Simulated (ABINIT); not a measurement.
**SnS2 (P-3m1): ε∞ along x against volume**

The cell of SnS2 (P-3m1) is scaled evenly and the response computed anew at each volume, on one mesh. The atoms keep their fractional positions. x, y and z are the Cartesian axes of the input cell.

Symmetry: P-3m1, No. 164, trigonal system. Conventional cell: a = 3.639 Å, b = 3.639 Å, c = 5.868 Å, α = 90.00°, β = 90.00°, γ = 120.00°. Around Sn on site a lie 6 S at 2.56 Å. S on site d has 3 Sn at 2.56 Å as nearest neighbours.

Method: ABINIT 10.8.3, PBE, independent particles, k-mesh 12×12×6, Lorentzian half width 0.04 eV.

Launch of the response step: `optic optic.abi`. The series took 30.9 min in all, its band step included, on 4 threads of AMD EPYC (Zen 3) (shared host).

| V/V₀ | V (Å³, primitive cell) | ε∞ along x |
| --- | --- | --- |
| 0.94 | 63.26 | ? |
| 0.97 | 65.28 | 8.833 |
| 1.00 | 67.30 | 8.947 |
| 1.03 | 69.31 | 9.083 |
| 1.06 | 71.33 | 9.237 |

For small changes the quantity should be close to linear in ln V.

Working, on the rows shown:

| x = ln(V/V₀) | y = ε∞ along x |
| --- | --- |
| -0.0304592 | 8.833 |
| 0 | 8.947 |
| 0.0295588 | 9.083 |
| 0.0582689 | 9.237 |

Means: x̄ = 0.014342, ȳ = 9.025. Σ(x − x̄)(y − ȳ) = 0.01992, Σ(x − x̄)² = 0.004374. Slope = 0.01992 / 0.004374 = 4.553; intercept = ȳ − slope · x̄ = 8.9597. The line misses the rows shown by at most 0.013.

Question: What does the fit predict for the withheld row, and how well does it do?

Answer: At x = -0.061875 the line gives y = 8.678. The run gave 8.740, so the extrapolation is off by 0.062, 12 % of the range in the table. Beyond its data the fit drifts from the curve.

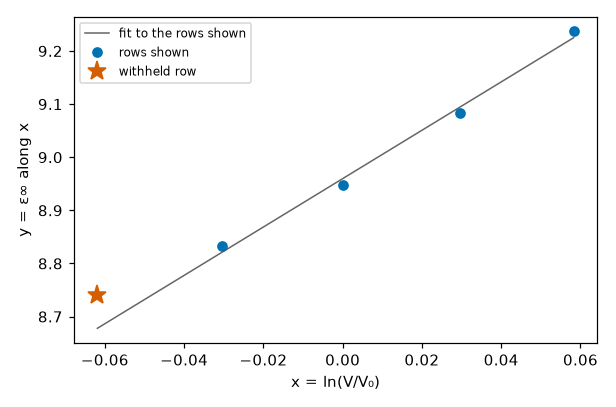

Between the rows on either side of x = 0 the slope is (9.083 − 8.833) / (0.029559 − (-0.030459)) = 4.165. So d ln ε∞/d ln V = +0.47 at V₀: ε∞ falls under slight compression. The cell comes from an older database entry, whose edges can be off by a per cent or so. Excitons are left out and so are local fields; PBE gaps are as a rule too small. The values come from a sum over the points of one k-mesh and carry its error, which grows as the direct gap shrinks. Spin-orbit coupling is left out.
